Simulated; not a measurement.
# LaPd2Sb2 (P4/nmm): melt, quench and glass, part 2 of 4

Aim: pack the atoms of LaPd2Sb2 (P4/nmm) at random at 1.22 times the crystal's volume, melt them at 2760 K, quench, and relax to a glass.

DFT PBE, scalar-relativistic, plane waves, PAW. The steps go on from the part before.

### 9 The quench, with velocities drawn anew

File input.yaml:

```yaml
crystal:
  lattice:
    - [7.5299312129, 0.0, 0.0]
    - [0.0, 7.5299312129, 0.0]
    - [0.0, 0.0, 7.5299312129]
  atoms:
    - { symbol: La, position: [0.684937181, 0.3126968639, 0.1256982317] }
    - { symbol: La, position: [0.1590447324, 0.3122952691, 0.1055203915] }
    - { symbol: La, position: [0.0324616758, 0.4083570879, 0.7035994953] }
    - { symbol: Pd, position: [0.0809237283, 0.8130548656, 0.477215388] }
    - { symbol: Pd, position: [0.3703892704, 0.2109465358, 0.655180744] }
    - { symbol: Pd, position: [0.5058823279, 0.8170569504, 0.6129283845] }
    - { symbol: Pd, position: [0.3827959896, 0.081622326, 0.3160219241] }
    - { symbol: Pd, position: [0.9481619681, 0.8475958372, 0.0481065347] }
    - { symbol: Pd, position: [0.7475344489, 0.1036474238, 0.6607194673] }
    - { symbol: Sb, position: [0.9398641426, 0.072699938, 0.3103423913] }
    - { symbol: Sb, position: [0.3377104121, 0.6115061604, 0.364697271] }
    - { symbol: Sb, position: [0.2602508465, 0.6717884166, 0.9506474958] }
    - { symbol: Sb, position: [0.7694472656, 0.6632497544, 0.4191652193] }
    - { symbol: Sb, position: [0.1136313719, 0.0312749303, 0.768401907] }
    - { symbol: Sb, position: [0.5754631776, 0.9666620768, 0.9834552121] }
basis:
  ecutwfc: 420
kpoints:
  mp_grid: { grid: [1, 1, 1] }
hamiltonian:
  xc: pbe
scf:
  occupations: { method: gaussian, width: 0.1 }
  convergence: { dr2_threshold: 1.0e-06 }
output:
  forces: true
  stress: true
  eigenvalues: true
md:
  timestep: 3.0
  n_steps: 240
  ensemble: nvt_langevin
  friction: 0.04
  temperature: 2760
  initial_velocities: maxwell_boltzmann
  seed: 813969
  temperature_schedule: [{ n_steps: 240, end_temperature: 300 }]
```

On the command line:

```
dft run input.yaml --threads 8 --pin off --max-ram 14336MiB --backend cpu --events-out ev --progress --plain --runs-dir out
```

Output (excerpt; [...] marks lines left out):

```text
Warning: md: disabling space-group detection — thermal motion breaks the input geometry's symmetry, so no spatial operation reduces the k-mesh or symmetrises the density; time reversal is kept, so that k and −k are solved as one point where they differ and the mesh holds both, and exact [...]
Warning: scf.convergence.dr2_threshold = 1e-6 eV is looser than this run's default, which is 1e-7 eV or tighter. The error in the forces grows as the threshold's square root, so leave the key out unless less accurate forces are enough
Warning: output.stress: scf.convergence.dr2_threshold = 1e-6 eV is looser than the 1.5e-9 eV advised for a printed stress (1e-10 eV for each atom of the cell: 15). What an SCF threshold leaves in a stress goes as its square root, and in the free energy as the threshold itself, and one [...]
Warning: RAYON_NUM_THREADS=8 ignored (pool sized by the plan → 8); use --threads N
[...]
md step     0: t =     0.00 fs  T =  2576.0 K (target 2760.0 K)  F+E_penalty+E_count = -99497.67601865 eV  E_kin = 4.994606 eV  P_inst = -1.6272 GPa  (12 SCF iters)
[...]
md step    10: t =    30.00 fs  T =  3336.8 K (target 2662.6 K)  F+E_penalty+E_count = -99497.68371237 eV  E_kin = 6.469645 eV  P_inst = -0.1533 GPa  (9 SCF iters)
[...]
md step    20: t =    60.00 fs  T =  2297.1 K (target 2560.1 K)  F+E_penalty+E_count = -99497.04752354 eV  E_kin = 4.453837 eV  P_inst = -0.0041 GPa  (9 SCF iters)
[...]
md step    30: t =    90.00 fs  T =  2059.3 K (target 2457.6 K)  F+E_penalty+E_count = -99497.53670152 eV  E_kin = 3.992702 eV  P_inst = -1.1871 GPa  (8 SCF iters)
[...]
md step    38: t =   114.00 fs  T =  2279.6 K (target 2375.6 K)  F+E_penalty+E_count = -99497.54186786 eV  E_kin = 4.419897 eV  P_inst = -0.4247 GPa  (7 SCF iters)
md step    39: t =   117.00 fs  T =  2203.4 K (target 2365.4 K)  F+E_penalty+E_count = -99497.62024016 eV  E_kin = 4.272177 eV  P_inst = -0.4479 GPa  (7 SCF iters)
```

### 10 More of the same log: quench, thermostat set-point from 2760 to 300 K

Output, continued (excerpt; [...] marks lines left out):

```text
md step    40: t =   120.00 fs  T =  1650.3 K (target 2355.1 K)  F+E_penalty+E_count = -99497.71037066 eV  E_kin = 3.199765 eV  P_inst = -0.7614 GPa  (8 SCF iters)
[...]
md step    69: t =   207.00 fs  T =  2075.3 K (target 2057.9 K)  F+E_penalty+E_count = -99498.69229081 eV  E_kin = 4.023735 eV  P_inst = -1.6133 GPa  (8 SCF iters)
[...]
md step   127: t =   381.00 fs  T =  1620.6 K (target 1463.4 K)  F+E_penalty+E_count = -99499.11475328 eV  E_kin = 3.142162 eV  P_inst = -2.5085 GPa  (8 SCF iters)
[...]
md step   156: t =   468.00 fs  T =  1052.4 K (target 1166.1 K)  F+E_penalty+E_count = -99499.72856517 eV  E_kin = 2.040586 eV  P_inst = -2.8933 GPa  (6 SCF iters)
md step   157: t =   471.00 fs  T =   822.4 K (target 1155.9 K)  F+E_penalty+E_count = -99499.68508372 eV  E_kin = 1.594616 eV  P_inst = -2.8788 GPa  (7 SCF iters)
```

### 11 The output, continued: quench, thermostat set-point from 2760 to 300 K

The log, continued (excerpt; [...] marks lines left out):

```text
md step   158: t =   474.00 fs  T =   831.5 K (target 1145.6 K)  F+E_penalty+E_count = -99499.64516111 eV  E_kin = 1.612180 eV  P_inst = -2.7498 GPa  (7 SCF iters)
[...]
md step   178: t =   534.00 fs  T =   828.4 K (target 940.6 K)  F+E_penalty+E_count = -99499.28919657 eV  E_kin = 1.606233 eV  P_inst = -2.8418 GPa  (7 SCF iters)
[...]
  atom   7  Pd    -0.22627215     0.11080341    -0.27987062
  atom   8  Pd    -0.00307433    -0.30284095     0.22717520
[...]
--- Stress (GPa, compression-positive) ---
       -5.022095       0.829103       0.199867
        0.829103      -4.129569      -1.338659
        0.199867      -1.338660      -5.352261
  P = ⅓ Tr σ = -4.8346 GPa (-48.346 kbar)
--- Band table (eV) ---
[...]
--- MD trajectory: 240 steps, t = 0.0 → 720.0 fs ---
  final state: T = 414.2 K   F+E_penalty+E_count = -99500.68002516 eV   E_kin = 0.803067 eV
```

Run time: 5.2 min. Hardware: 8 threads of Arm Neoverse V1, shared host; peak memory 0.56 GiB.

### 12 The trajectory

One step in 10; energies are changes from step 0; msd is the mean square displacement from the start, the centre of mass held:

```
time (fs)  T (K)  potential energy change (meV/atom)  pressure (GPa)  msd Pd (Å²)  msd Sb (Å²)  msd La (Å²)
      0.0   2576                                 0.0            -1.6        0.000        0.000        0.000
     30.0   3337                                -0.5            -0.2        0.039        0.014        0.027
     60.0   2297                                41.9             0.0        0.107        0.069        0.074
     90.0   2059                                 9.3            -1.2        0.116        0.080        0.111
    120.0   1650                                -2.3            -0.8        0.209        0.093        0.093
    150.0   1919                                15.8             0.0        0.266        0.157        0.126
    180.0   2557                                -6.0            -0.1        0.255        0.158        0.229
    210.0   2459                               -73.2            -1.6        0.216        0.165        0.225
    240.0   2069                               -68.7            -1.8        0.202        0.270        0.169
    270.0   1555                              -111.5            -3.0        0.286        0.326        0.202
    300.0   1603                               -85.1            -1.8        0.381        0.347        0.242
    330.0   1909                               -63.5            -1.4        0.437        0.335        0.304
    360.0   1374                               -76.2            -1.7        0.460        0.337        0.424
    390.0   2284                              -102.6            -2.5        0.440        0.363        0.547
    420.0   1219                              -105.6            -3.1        0.460        0.415        0.548
    450.0   1646                              -139.4            -3.1        0.579        0.490        0.472
    480.0    942                              -126.6            -2.5        0.683        0.590        0.479
    510.0   1209                               -98.0            -2.1        0.714        0.689        0.488
    540.0   1162                              -112.6            -2.9        0.769        0.732        0.491
    570.0    825                              -143.0            -4.4        0.764        0.733        0.520
    600.0    652                              -159.3            -4.9        0.769        0.719        0.529
    630.0    671                              -159.5            -4.9        0.765        0.718        0.499
    660.0    702                              -183.3            -5.3        0.799        0.697        0.503
    690.0    538                              -193.8            -5.1        0.836        0.700        0.499
    720.0    414                              -200.3            -4.6        0.841        0.722        0.454
```

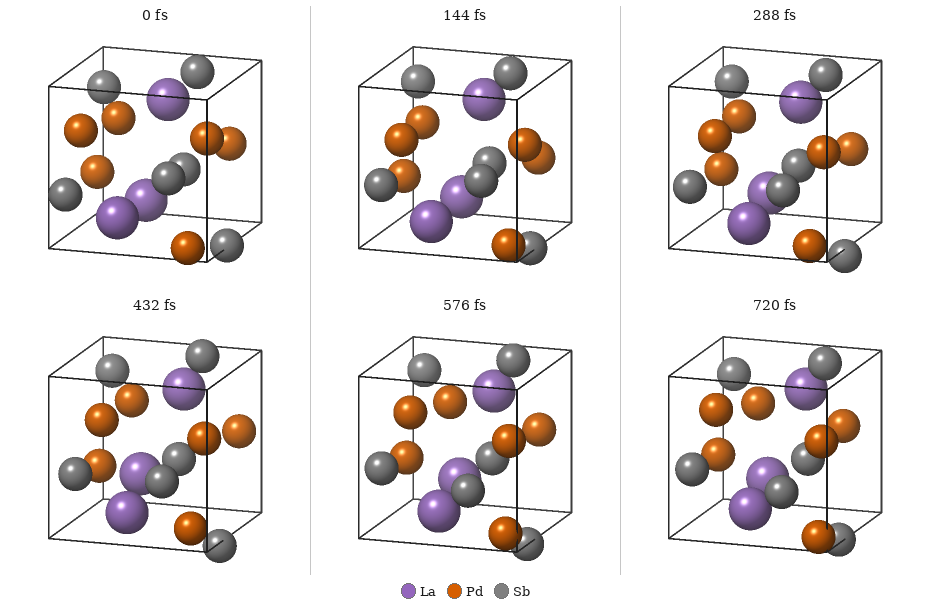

Six frames of the run, seen slightly off an axis. Each atom of the cell is drawn once. Atoms are followed across the cell's faces.

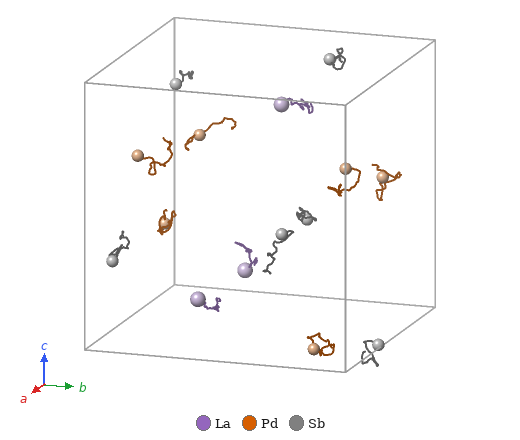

The track of every atom over the whole run, drawn from its starting place (pale balls).

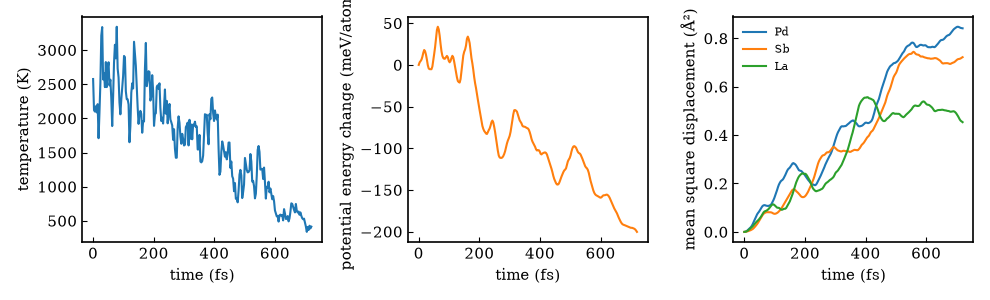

Traces against time; each panel has its own scale.

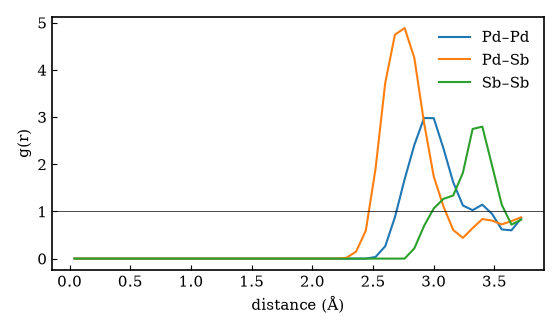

Pair distribution functions over the second half of the run, in bins of 0.08 Å, lightly smoothed, out to 3.8 Å.

First peaks of g(r) (not always the tallest), and, where a minimum follows, the mean number of second-named atoms round a first-named one up to the next minimum:

```
 pair  peak (Å)  height  minimum (Å)  neighbours
Pd–Pd      2.92     3.0            -           -
Pd–Sb      2.76     4.9         3.24         2.9
Sb–Sb      3.40     2.8            -           -
```

### 13 Positions and forces

Positions (Å) and forces (eV/Å):

```xyz
15
Lattice="7.530 0.000 0.000 0.000 7.530 0.000 0.000 0.000 7.530" Properties=species:S:1:pos:R:3:forces:R:3 pbc="T T T" time_fs=102.0 T=2914 dE=0.0468
La    4.736    2.416    0.727   -0.705    0.405    0.783
La    0.860    2.569    1.052    1.542    0.753   -0.652
La    0.028    3.294    5.384   -0.734    0.975   -1.440
Pd    0.707    6.124    3.092   -1.014    0.154    0.370
Pd    2.733    1.232    4.501   -1.036    2.646    1.394
Pd    3.656    6.452    4.560    0.984   -1.971    0.088
Pd    3.076    0.529    2.190    0.560   -0.312   -1.823
Pd    6.826    6.499    0.290    0.987   -0.160    0.405
Pd    5.441    1.074    4.898    0.848   -0.117    0.358
Sb    7.014    0.656    2.584   -2.786   -0.043    1.917
Sb    2.547    4.638    2.943    2.117   -1.575    0.010
Sb    2.032    5.274    7.257   -0.432   -0.443   -0.139
Sb    5.587    5.069    3.078    0.435    0.890   -0.316
Sb    0.701    0.336    5.813   -0.517   -1.642   -0.367
Sb    4.314    6.919    7.363   -0.248    0.440   -0.588
15
Lattice="7.530 0.000 0.000 0.000 7.530 0.000 0.000 0.000 7.530" Properties=species:S:1:pos:R:3:forces:R:3 pbc="T T T" time_fs=207.0 T=2075 dE=-1.0163
La    4.586    2.426    0.565    0.612    0.823    0.808
La    1.347    2.573    1.034   -0.851   -1.180    0.209
La    0.134    3.582    5.281   -0.313    0.034   -0.488
Pd    0.872    6.038    3.280   -0.833    0.789   -0.044
Pd    2.404    1.433    4.859    0.613    0.525    0.410
Pd    4.253    6.507    4.230   -0.567   -0.609   -0.056
Pd    3.284    0.733    2.393    0.286    0.309   -0.336
Pd    6.674    6.755    0.167    0.689   -1.247    1.276
Pd    5.688    1.177    4.662    0.012    0.384    0.882
Sb    6.840    0.546    2.467   -0.476    0.027    0.737
Sb    2.801    4.553    3.007    1.205   -0.405    0.018
Sb    2.171    5.262    7.071   -0.053   -0.030    0.102
Sb    5.828    4.797    2.941    0.644    0.856   -0.649
Sb    0.431    0.317    5.937    0.062    0.296   -1.754
Sb    4.328    7.192    6.916   -1.031   -0.572   -1.115
15
Lattice="7.530 0.000 0.000 0.000 7.530 0.000 0.000 0.000 7.530" Properties=species:S:1:pos:R:3:forces:R:3 pbc="T T T" time_fs=309.0 T=1897 dE=-0.9950
La    4.751    2.762    0.642    0.183   -0.660   -0.348
La    1.509    2.584    1.263   -0.660   -0.442   -0.091
La    0.273    3.630    5.299   -0.091    0.650   -0.534
Pd    0.515    6.160    3.399    1.153    0.056    0.078
Pd    2.128    1.519    4.878    1.896    1.436   -0.233
Pd    4.452    6.251    4.108    1.318    2.119    1.193
Pd    3.487    1.095    2.768    0.883   -0.402   -0.874
Pd    6.708    6.216    0.418    0.749    0.021   -0.083
Pd    5.657    1.510    4.796   -0.825   -0.388    0.719
Sb    6.633    0.655    2.593   -0.376    0.362   -0.016
Sb    3.084    4.655    3.059   -2.010   -1.202   -0.764
Sb    2.214    5.586    7.219   -0.725   -0.865    0.411
Sb    6.078    4.771    2.602    0.377    0.362    0.252
Sb    0.302    0.457    5.919   -2.263   -1.957    0.795
Sb    4.441    7.148    7.004    0.389    0.912   -0.504
15
Lattice="7.530 0.000 0.000 0.000 7.530 0.000 0.000 0.000 7.530" Properties=species:S:1:pos:R:3:forces:R:3 pbc="T T T" time_fs=411.0 T=2055 dE=-1.5858
La    4.606    2.684    0.565    0.479    0.244   -0.836
La    1.468    2.172    1.623    0.282    0.446   -1.511
La   -0.160    3.694    5.209    0.481   -0.183    1.417
Pd    0.551    6.505    3.681    0.617   -0.369   -0.475
Pd    2.239    2.045    5.183    0.055   -0.229   -0.179
Pd    4.665    6.277    4.364   -0.127    0.224   -0.814
Pd    3.677    1.070    2.567    0.377   -0.988    0.973
Pd    7.184    6.465    0.778   -0.275    0.467   -0.292
Pd    5.207    1.579    4.879    0.280   -0.753    0.711
Sb    6.613    0.822    2.626   -1.853   -0.128    1.322
Sb    3.126    4.657    2.849   -0.593    0.856    1.472
Sb    1.834    5.246    7.409    0.779   -0.199   -0.502
Sb    6.184    4.765    2.693   -0.363    0.794   -1.206
Sb    0.101    0.395    5.867    0.112    0.211    0.006
Sb    4.601    7.057    6.963   -0.251   -0.395   -0.085
15
Lattice="7.530 0.000 0.000 0.000 7.530 0.000 0.000 0.000 7.530" Properties=species:S:1:pos:R:3:forces:R:3 pbc="T T T" time_fs=513.0 T=1214 dE=-1.4614
La    4.425    2.702    0.581    0.037   -0.366   -0.129
La    1.043    2.255    1.421    1.022   -0.013   -1.071
La   -0.270    3.486    5.336   -0.001    1.702   -0.527
Pd    0.743    6.632    3.662    0.473   -0.676    0.249
Pd    2.276    2.286    5.323    0.126   -0.358   -0.151
Pd    5.061    6.433    4.200    0.022   -1.147    0.546
Pd    3.995    0.852    2.520   -2.322    0.325   -0.030
Pd    7.121    6.574    0.692   -0.318    0.971   -0.594
Pd    5.179    1.494    5.092   -0.295    0.148    0.645
Sb    6.430    0.584    2.839    0.732    1.355    0.040
Sb    3.504    4.697    3.068   -1.365    0.247    0.937
Sb    1.615    5.303    7.327    1.302   -1.138   -0.627
Sb    6.380    4.782    2.360    0.231   -0.440    0.857
Sb    0.200    0.499    5.968    0.410   -0.604   -0.198
Sb    4.573    6.912    6.919   -0.054   -0.006    0.053
15
Lattice="7.530 0.000 0.000 0.000 7.530 0.000 0.000 0.000 7.530" Properties=species:S:1:pos:R:3:forces:R:3 pbc="T T T" time_fs=618.0 T=590 dE=-2.3358
La    4.357    2.621    0.770    0.876    0.129   -0.523
La    1.142    2.423    1.312   -0.475   -0.556   -0.504
La   -0.225    3.726    4.993    0.497   -0.547    1.735
Pd    1.039    6.114    3.946   -0.570   -0.089    0.071
Pd    2.433    2.444    5.131   -0.254   -0.390   -0.223
Pd    5.191    6.144    4.405    1.005    0.399    0.076
Pd    3.908    0.963    2.799   -1.181   -0.150    0.477
Pd    6.979    6.734    0.611    0.415   -0.211   -0.116
Pd    5.285    1.618    5.298   -0.164   -0.510    0.232
Sb    6.471    0.649    3.025    0.343    0.288   -0.116
Sb    3.326    5.055    3.026   -0.561    0.113    0.448
Sb    1.859    5.329    7.166   -0.546   -0.599   -0.488
Sb    6.533    4.729    2.277   -0.188    1.019   -0.608
Sb    0.186    0.408    5.857    0.337    0.662    0.003
Sb    4.407    6.827    7.044    0.467    0.442   -0.466
15
Lattice="7.530 0.000 0.000 0.000 7.530 0.000 0.000 0.000 7.530" Properties=species:S:1:pos:R:3:forces:R:3 pbc="T T T" time_fs=720.0 T=414 dE=-3.0040
La    4.469    2.730    0.765    0.495   -0.280    0.307
La    1.111    2.404    1.332   -0.004   -0.309   -0.494
La   -0.235    3.764    5.265   -0.902   -0.200   -0.532
Pd    1.214    6.028    4.096   -0.407   -0.198    0.171
Pd    2.076    2.280    5.036    0.915    0.019   -0.358
Pd    5.340    6.410    4.412    0.588   -0.580    0.345
Pd    3.772    0.965    2.963   -0.226    0.111   -0.280
Pd    7.083    6.876    0.444   -0.003   -0.303    0.227
Pd    5.291    1.388    5.447   -0.178    0.037    0.235
Sb    6.480    0.660    2.911   -0.492    0.849    0.216
Sb    3.536    5.150    3.063   -0.703    0.372    0.369
Sb    1.706    5.324    7.057    0.667   -0.114    0.129
Sb    6.605    4.953    2.251    0.108    0.470    0.586
Sb    0.362    0.538    5.835   -0.073   -0.179   -0.502
Sb    4.361    6.902    7.185    0.214    0.305   -0.418
```

### 14 Relaxing the quenched cell, volume free

File input.yaml:

```yaml
crystal:
  lattice:
    - [7.5299312129, 0.0, 0.0]
    - [0.0, 7.5299312129, 0.0]
    - [0.0, 0.0, 7.5299312129]
  atoms:
    - { symbol: La, position: [0.5935457071, 0.3625066693, 0.1015699398] }
    - { symbol: La, position: [0.1475744033, 0.3192177682, 0.1768756787] }
    - { symbol: La, position: [0.968797594, 0.4998526243, 0.6992162797] }
    - { symbol: Pd, position: [0.1611928127, 0.8005457318, 0.5439030399] }
    - { symbol: Pd, position: [0.2756950706, 0.3027611047, 0.6688079099] }
    - { symbol: Pd, position: [0.7091330817, 0.8512153255, 0.5858740136] }
    - { symbol: Pd, position: [0.500876798, 0.1281878882, 0.3935621709] }
    - { symbol: Pd, position: [0.9406112382, 0.9131956249, 0.0589452395] }
    - { symbol: Pd, position: [0.7027128564, 0.1843505788, 0.7234319922] }
    - { symbol: Sb, position: [0.8605669532, 0.0875990397, 0.3865416815] }
    - { symbol: Sb, position: [0.4696226707, 0.6838870931, 0.4067925478] }
    - { symbol: Sb, position: [0.2265932471, 0.7070241952, 0.9372039567] }
    - { symbol: Sb, position: [0.8771099417, 0.6577615648, 0.2988798066] }
    - { symbol: Sb, position: [0.0480549338, 0.0715061358, 0.7748431468] }
    - { symbol: Sb, position: [0.5791557479, 0.9165537794, 0.9542073617] }
basis:
  ecutwfc: 420
kpoints:
  mp_grid: { grid: [1, 1, 1] }
hamiltonian:
  xc: pbe
scf:
  occupations: { method: gaussian, width: 0.05 }
output:
  forces: true
  stress: true
  eigenvalues: true
relax:
  adjacent_minimum: "off"
  f_tol: 0.05
  max_steps: 45
  cell: { stress_tol: 0.3, fix: [shape] }
```

On the command line:

```
dft run input.yaml --threads 8 --pin off --max-ram 14336MiB --backend cpu --events-out ev --progress --plain --runs-dir out
```

Output (excerpt; [...] marks lines left out):

```text
Warning: RAYON_NUM_THREADS=8 ignored (pool sized by the plan → 8); use --threads N
[...]
[... 5 set-up lines as earlier in the session ...]
[...]
Crystal: 15 atoms, lattice volume = 426.946 Å³
[...]
relax step   6: F+E_penalty+E_count = -99504.26551042 eV  Δ(F+E_penalty+E_count) = -4.696e-1 eV  max|allowed force component| = 7.356e-1 eV/Å  Δτ_max = 0.1977 Å  P = -0.306 GPa  Ω = 368.322 Å³  energy of the carried Pulay correction = +1.226e-2 eV  fix = [alpha, beta, gamma, b/a, c/a]  [...]
relax step   7: F+E_penalty+E_count = -99504.63501143 eV  Δ(F+E_penalty+E_count) = -3.695e-1 eV  max|allowed force component| = 5.385e-1 eV/Å  Δτ_max = 0.2000 Å  P = -0.093 GPa  Ω = 364.833 Å³  energy of the carried Pulay correction = +1.305e-2 eV  fix = [alpha, beta, gamma, b/a, c/a]  [...]
```

[end of part 2 of 4]
